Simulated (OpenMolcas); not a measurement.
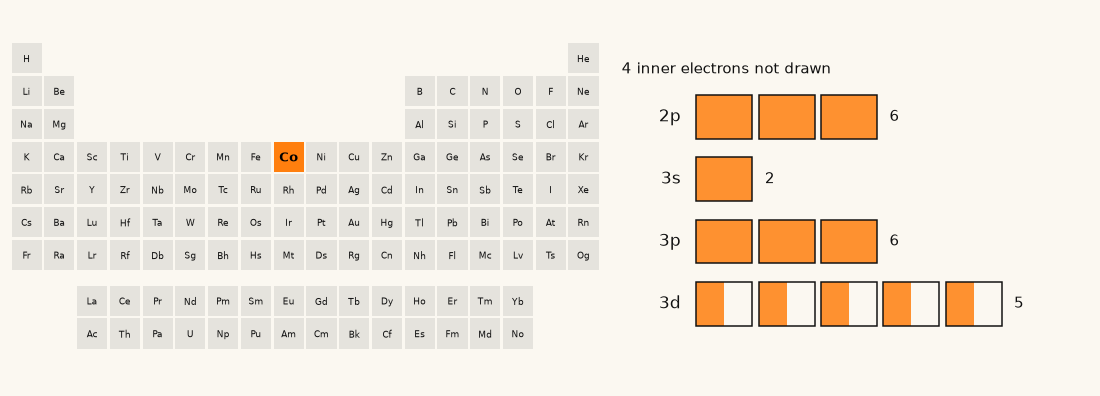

Fig. 1: Left, the place of cobalt in the periodic table; right, the outer shells of the leading configuration of the lowest level: a box for each of the 2l + 1 orbitals, shaded by the share of the shell that is filled, with the electron count at the right.

## Run report: Co⁴⁺, multiconfigurational calculation

System: Co⁴⁺, among 6 point charges of −2.2 e at 1.84 Å, trigonal prism (D3h), axial distortion 0.87, whose field is part of the energies.
Method: state-averaged SS-CASPT2, IPEA shift 0.25, imaginary shift 0.1 hartree, closed shells 3s 3p correlated, active space 5 electrons in the shell 3d, basis ANO-RCC-VDZP, DKH2 scalar Hamiltonian, spin-orbit coupling by RASSI with atomic mean-field integrals (OpenMolcas).

Input:
```
&GATEWAY
Coord
1

Co 0.0 0.0 0.0
Basis=ANO-RCC-VDZP
Group=NoSym
NoMove
AngMom=0.0 0.0 0.0
AMFI
XField
6 Angstrom 0
1.248215 0.000000 1.351873 -2.200000
-0.624107 1.080986 1.351873 -2.200000
-0.624107 -1.080986 1.351873 -2.200000
1.248215 0.000000 -1.351873 -2.200000
-0.624107 1.080986 -1.351873 -2.200000
-0.624107 -1.080986 -1.351873 -2.200000
&SEWARD
&RASSCF
FileOrb=start.orb
Symmetry=1
Spin=6
nActEl=5 0 0
Inactive=9
Ras2=5
CIRoot=1 1 1
SDav=1
CIMx=300
Iter=120 100
PrWF=0.3
OrbListing=Nothing
MaxOrb=0
>>> COPY $Project.JobIph JOB001
&RASSCF
FileOrb=start.orb
Symmetry=1
Spin=4
nActEl=5 0 0
Inactive=9
Ras2=5
CIRoot=24 24 1
SDav=24
CIMx=300
Iter=120 100
PrWF=0.3
OrbListing=Nothing
MaxOrb=0
>>> COPY $Project.JobIph JOB002
&RASSCF
FileOrb=start.orb
Symmetry=1
Spin=2
nActEl=5 0 0
Inactive=9
Ras2=5
CIRoot=75 75 1
SDav=75
CIMx=300
Iter=120 100
PrWF=0.3
OrbListing=Nothing
MaxOrb=0
>>> COPY $Project.JobIph JOB003
&RASSI
NrOfJobIphs=3 1 24 75
1
1 2 3 4 5 6 7 8 9 10 11 12 13 14 15 16 17 18 19 20 21 22 23 24
1 2 3 4 5 6 7 8 9 10 11 12 13 14 15 16 17 18 19 20 21 22 23 24 25 26 27
28 29 30 31 32 33 34 35 36 37 38 39 40 41 42 43 44 45 46 47 48 49 50 51
52 53 54 55 56 57 58 59 60 61 62 63 64 65 66 67 68 69 70 71 72 73 74 75
IphNames
JOB001
JOB002
JOB003
EJob
SpinOrbit
DIPRint=1.0
SOCoupling=1000.0
Subsets=2
Property=9
'ANGMOM' 1 'ANGMOM' 2 'ANGMOM' 3 'MLTPL  1' 1 'MLTPL  1' 2 'MLTPL  1' 3
'AMFI' 1 'AMFI' 2 'AMFI' 3
SOProperty=3
'ANGMOM' 1 'ANGMOM' 2 'ANGMOM' 3
>>> COPY JOB001 $Project.JobIph
&CASPT2
Multistate=1 1
Frozen=5
IPEA=0.25
Imaginary=0.1
MaxIter=60
WThr=0.0 0.3 0.05
PrWF=0.5
NoMix
>>> COPY JOB002 $Project.JobIph
&CASPT2
Multistate=24 1 2 3 4 5 6 7 8 9 10 11 12 13 14 15 16 17 18 19 20 21 22
23 24
NoMult
Frozen=5
IPEA=0.25
Imaginary=0.1
MaxIter=60
WThr=0.0 0.3 0.05
PrWF=0.5
NoMix
>>> COPY JOB003 $Project.JobIph
&CASPT2
Multistate=75 1 2 3 4 5 6 7 8 9 10 11 12 13 14 15 16 17 18 19 20 21 22
23 24 25 26 27 28 29 30 31 32 33 34 35 36 37 38 39 40 41 42 43 44 45 46
47 48 49 50 51 52 53 54 55 56 57 58 59 60 61 62 63 64 65 66 67 68 69 70
71 72 73 74 75
NoMult
Frozen=5
IPEA=0.25
Imaginary=0.1
MaxIter=60
WThr=0.0 0.3 0.05
PrWF=0.5
NoMix
```

The file start.orb holds starting orbitals from an earlier step. A driver script formed the levels outside the program, from RASSI's spin-orbit matrix and the CASPT2 energies (for multi-state variants, the effective Hamiltonian), averaged over the components of each term or state. The log and the time are those of the CASPT2 step.

Launched with:
```bash
OMP_NUM_THREADS=1 MOLCAS_MEM=1689 MOLCAS_PROJECT=a pymolcas a.inp > a.log  # once for each step of the input, in one work folder
```

The program's output (extracts):
```
--- CASPT2 ---
Orbital specifications:
      -----------------------

      Symmetry species                           1
                                                 a
      Frozen orbitals                            5
      Inactive orbitals                          4
      Active orbitals                            5
      Secondary orbitals                        20
      Deleted orbitals                           0
      Number of basis functions                 34
Type of calculation                        SS-CASPT2
      Fock operator                              state-specific
      IPEA shift                                 0.25
      Real shift                                 0.00
      Imaginary shift                            0.10
      The input orbitals will be transformed to quasi-canonical
Reference energy:       -1403.2290079687
      E2 (Non-variational):      -0.2500980175
      Shift correction:          -0.0000487033
      E2 (Variational):          -0.2501467208
      Total energy:           -1403.4791546895
      Residual norm:              0.0000004343
      Reference weight:           0.96826
      Contributions to the CASPT2 correlation energy
      Active & Virtual Only:         -0.0459728065
      One Inactive Excited:          -0.1318290961
      Two Inactive Excited:          -0.0722961148
::    CASPT2 Root  1     Total energy:  -1403.47915469
--- CASPT2 ---
Orbital specifications:
      -----------------------

      Symmetry species                           1
                                                 a
      Frozen orbitals                            5
      Inactive orbitals                          4
      Active orbitals                            5
      Secondary orbitals                        20
      Deleted orbitals                           0
      Number of basis functions                 34
Type of calculation                        SS-CASPT2
      Fock operator                              state-specific
      IPEA shift                                 0.25
      Real shift                                 0.00
      Imaginary shift                            0.10
      The input orbitals will be transformed to quasi-canonical
Reference energy:       -1403.0510663984
      E2 (Non-variational):      -0.2623430708
      Shift correction:          -0.0000225021
      E2 (Variational):          -0.2623655728
      Total energy:           -1403.3134319713
      Residual norm:              0.0000007698
      Reference weight:           0.96541
      Contributions to the CASPT2 correlation energy
      Active & Virtual Only:         -0.0503676712
      One Inactive Excited:          -0.1397854092
      Two Inactive Excited:          -0.0721899904
Reference energy:       -1403.0510616344
      E2 (Non-variational):      -0.2623396446
      Shift correction:          -0.0000224873
      E2 (Variational):          -0.2623621318
      Total energy:           -1403.3134237663
      Residual norm:              0.0000007696
      Reference weight:           0.96541
      Contributions to the CASPT2 correlation energy
      Active & Virtual Only:         -0.0503690498
      One Inactive Excited:          -0.1397802834
      Two Inactive Excited:          -0.0721903114
::    CASPT2 Root  1     Total energy:  -1403.31343197
::    CASPT2 Root  2     Total energy:  -1403.31342377
::    CASPT2 Root  3     Total energy:  -1403.30507249
::    CASPT2 Root  4     Total energy:  -1403.30509065
::    CASPT2 Root  5     Total energy:  -1403.30680356
::    CASPT2 Root  6     Total energy:  -1403.30680361
::    CASPT2 Root  7     Total energy:  -1403.30104241
::    CASPT2 Root  8     Total energy:  -1403.30108309
::    CASPT2 Root  9     Total energy:  -1403.29558414
::    CASPT2 Root 10     Total energy:  -1403.28930107
::    CASPT2 Root 11     Total energy:  -1403.28930112
::    CASPT2 Root 12     Total energy:  -1403.28344341
::    CASPT2 Root 13     Total energy:  -1403.26792117
::    CASPT2 Root 14     Total energy:  -1403.26784088
::    CASPT2 Root 15     Total energy:  -1403.26529434
::    CASPT2 Root 16     Total energy:  -1403.25006124
::    CASPT2 Root 17     Total energy:  -1403.25006125
::    CASPT2 Root 18     Total energy:  -1403.17985926
::    CASPT2 Root 19     Total energy:  -1403.16489773
::    CASPT2 Root 20     Total energy:  -1403.16489783
::    CASPT2 Root 21     Total energy:  -1403.16400620
::    CASPT2 Root 22     Total energy:  -1403.16401395
::    CASPT2 Root 23     Total energy:  -1403.16126554
::    CASPT2 Root 24     Total energy:  -1403.16130856
--- CASPT2 ---
Orbital specifications:
      -----------------------

      Symmetry species                           1
                                                 a
      Frozen orbitals                            5
      Inactive orbitals                          4
      Active orbitals                            5
      Secondary orbitals                        20
      Deleted orbitals                           0
      Number of basis functions                 34
Type of calculation                        SS-CASPT2
      Fock operator                              state-specific
      IPEA shift                                 0.25
      Real shift                                 0.00
      Imaginary shift                            0.10
      The input orbitals will be transformed to quasi-canonical
Reference energy:       -1402.9666610501
      E2 (Non-variational):      -0.2604674360
      Shift correction:          -0.0000531161
      E2 (Variational):          -0.2605205521
      Total energy:           -1403.2271816022
      Residual norm:              0.0000002528
      Reference weight:           0.96561
      Contributions to the CASPT2 correlation energy
      Active & Virtual Only:         -0.0485365326
      One Inactive Excited:          -0.1446542996
      Two Inactive Excited:          -0.0672766039
Reference energy:       -1402.9666610484
      E2 (Non-variational):      -0.2604966327
      Shift correction:          -0.0000532646
      E2 (Variational):          -0.2605498973
      Total energy:           -1403.2272109456
      Residual norm:              0.0000002534
      Reference weight:           0.96560
      Contributions to the CASPT2 correlation energy
      Active & Virtual Only:         -0.0485491152
      One Inactive Excited:          -0.1446709170
      Two Inactive Excited:          -0.0672766005
::    CASPT2 Root  1     Total energy:  -1403.22718160
::    CASPT2 Root  2     Total energy:  -1403.22721095
::    CASPT2 Root  3     Total energy:  -1403.22526890
::    CASPT2 Root  4     Total energy:  -1403.22526018
::    CASPT2 Root  5     Total energy:  -1403.22359215
::    CASPT2 Root  6     Total energy:  -1403.22359178
::    CASPT2 Root  7     Total energy:  -1403.22222032
::    CASPT2 Root  8     Total energy:  -1403.21885087
::    CASPT2 Root  9     Total energy:  -1403.21889918
::    CASPT2 Root 10     Total energy:  -1403.21507999
::    CASPT2 Root 11     Total energy:  -1403.21507999
::    CASPT2 Root 12     Total energy:  -1403.21568957
::    CASPT2 Root 13     Total energy:  -1403.21568958
::    CASPT2 Root 14     Total energy:  -1403.21330786
::    CASPT2 Root 15     Total energy:  -1403.21324684
::    CASPT2 Root 16     Total energy:  -1403.20681246
::    CASPT2 Root 17     Total energy:  -1403.20679926
::    CASPT2 Root 18     Total energy:  -1403.20369521
::    CASPT2 Root 19     Total energy:  -1403.20369537
::    CASPT2 Root 20     Total energy:  -1403.20096585
::    CASPT2 Root 21     Total energy:  -1403.20124422
::    CASPT2 Root 22     Total energy:  -1403.20124403
::    CASPT2 Root 23     Total energy:  -1403.19868087
::    CASPT2 Root 24     Total energy:  -1403.18757751
::    CASPT2 Root 25     Total energy:  -1403.18759663
::    CASPT2 Root 26     Total energy:  -1403.18181061
::    CASPT2 Root 27     Total energy:  -1403.18180501
::    CASPT2 Root 28     Total energy:  -1403.17594791
::    CASPT2 Root 29     Total energy:  -1403.17594334
::    CASPT2 Root 30     Total energy:  -1403.17702603
```

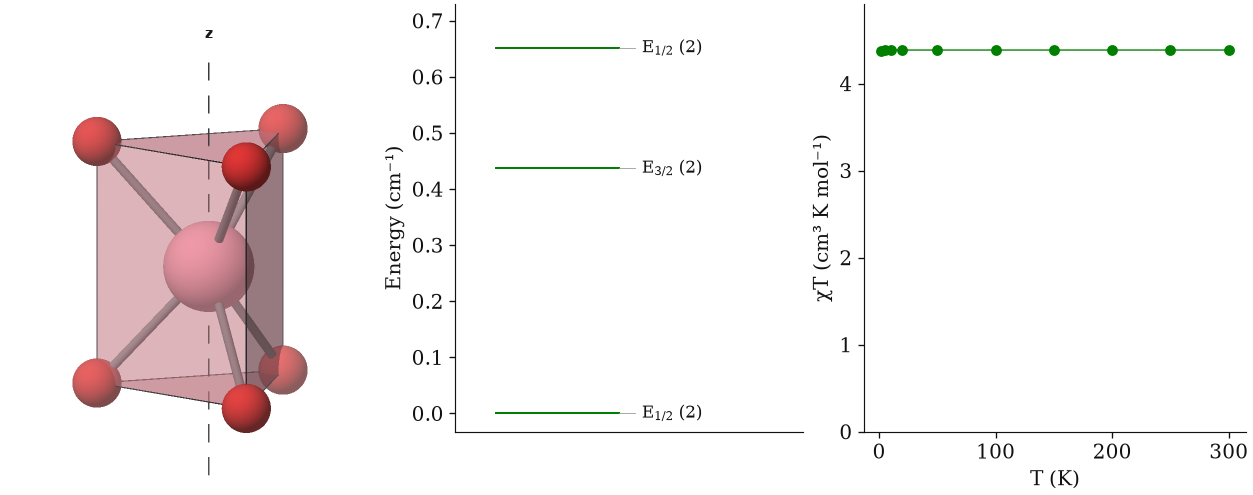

Fig. 2: Co⁴⁺ (3d⁵) among 6 point charges of −2.2 e at 1.84 Å, arranged as: trigonal prism (D3h), axial distortion 0.87, with its levels and susceptibility. Labels give the representation in O, Td, D4 or D3 as the site allows (double group for half-integer spin) where it could be assigned and, in brackets, the degeneracy; spin-free states, where drawn, share the zero of the spin-orbit levels. Powder susceptibility by Van Vleck's formula. The ground level is E₁/₂, a Kramers doublet, 100 % from states of spin multiplicity 6. Its principal g values are 0.00, 0.00 and 10.01, easy-axis. The next level lies at 0.44 cm⁻¹ (E₃/₂). χT is 4.37 cm³ K mol⁻¹ at 2 K and 4.38 at 300 K, an effective moment of 5.92 μB.

Summary:

```tsv
quantity	value
outcome	converged
energy of the lowest spin-free term	−1403.47915 hartree
energy of the lowest spin-orbit level	−1403.47941 hartree
CASPT2 correlation energy	−0.2501 hartree
largest spread among components of a term	25.3 cm⁻¹
lowest reference weight	0.958
hardware	1 thread of Arm Neoverse V2, 24 GiB of memory available, shared host
wall time	7.8 s
```

Remarks:

To bear in mind: point charges lack covalency, field too small at true ligand charges; small active space favours high spin, ground spin may be wrong.
